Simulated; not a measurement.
This input was run:

```
crystal:
  lattice:
    - [3.2019248052, 1.8486321482, 2.6360277879]
    - [-3.2019248052, 1.8486321482, 2.6360277879]
    - [0.0, -3.6972642963, 2.6360277879]
  atoms:
    - { symbol: Rb, position: [0.5132790526, 0.5132790526, 0.5132790526] }
    - { symbol: I, position: [0.0008874348, 0.0008874348, 0.0008874348] }
    - { symbol: O, position: [0.0369625472, 0.6036084182, 0.0369625472] }
    - { symbol: O, position: [0.0369625472, 0.0369625472, 0.6036084182] }
    - { symbol: O, position: [0.6036084182, 0.0369625472, 0.0369625472] }
kpoints:
  mp_grid: { grid: [4, 4, 4] }
hamiltonian:
  xc: hse06
scf:
  occupations: { method: fixed }
  n_extra_bands: 5
output:
  forces: true
  stress: true
  eigenvalues: true
  write_density: true
  write_potential: true
  elf: true
  volumetric_format: npy
```

Command:
```bash
dft run input.yaml --threads 4 --pin off --max-ram 4608MiB --backend cpu --events-out ev --progress --plain --runs-dir out
```

Predict the main features of the density of states.

There is a gap; over the k points computed it is 3.98 eV (direct among those points). The upper group of valence states starts about 2.9 eV under the valence-band top, with a gap beneath it; it holds about 12 electrons a cell. Within the window shown, the tallest peak of the filled states lies 1.6 eV under the valence-band top, at about 7.9 states per eV and cell.

The atoms aren't at rest in this cell (largest force 0.6 eV/Å), so the relaxed material can differ. Spin-orbit coupling is left out, which matters for I.

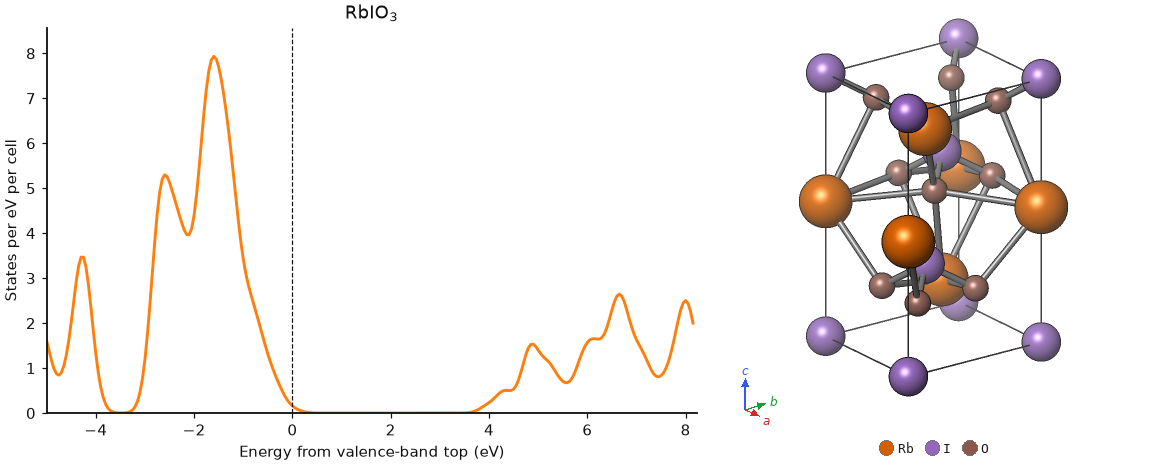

Density of states, beside the structure. Energies are counted from the top of the valence band. The curve is built from the levels of the k mesh with Gaussians 0.4 eV wide, which also blur the band edges.

Timing: the HSE06 single point behind this (5 atoms in its input) took 2.5 min on 4 threads of Intel Xeon at 2.5 GHz (Skylake/Cascade Lake). The host was shared, and the program was a development build.
